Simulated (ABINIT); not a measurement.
# Which axis? Three views of BaO₂

BaO₂ (space group I4/mmm, No. 139), a = 3.800 Å and c = 6.798 Å. The picture shows the structure after relaxing cell and atoms with PBEsol in ABINIT.

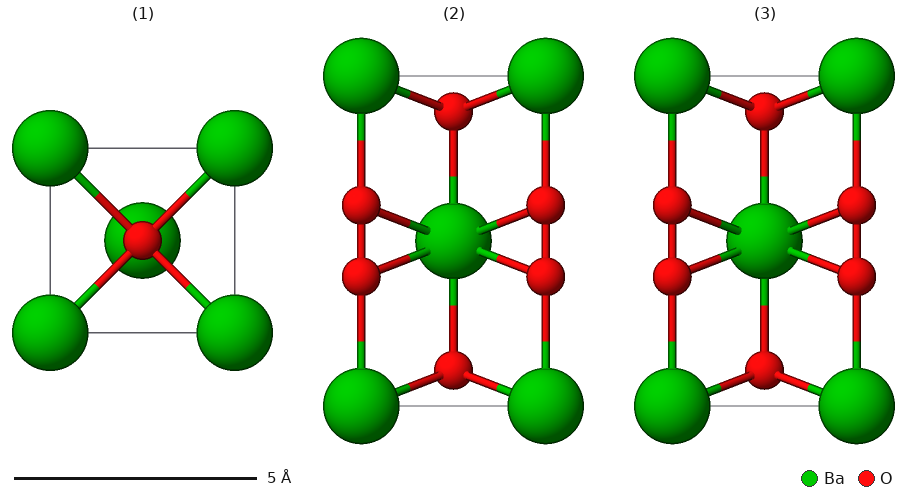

**Which panel looks down c?** Panel (1). Down c the outline of a tetragonal cell is a square, 3.80 Å on a side. The other two show rectangles of 3.80 by 6.80 Å.

Atoms that lie behind one another merge in such a view: the 19 balls drawn show at 11 places down a, 11 places down b and 5 places down c.

Cost of the run (ABINIT, relax cell and atoms, PBEsol, BaO2, 3 atoms, k-mesh 6×6×6, cutoff 544.2 eV): 3.5 min of wall time on 8 MPI ranks of Arm Neoverse V1, shared host.
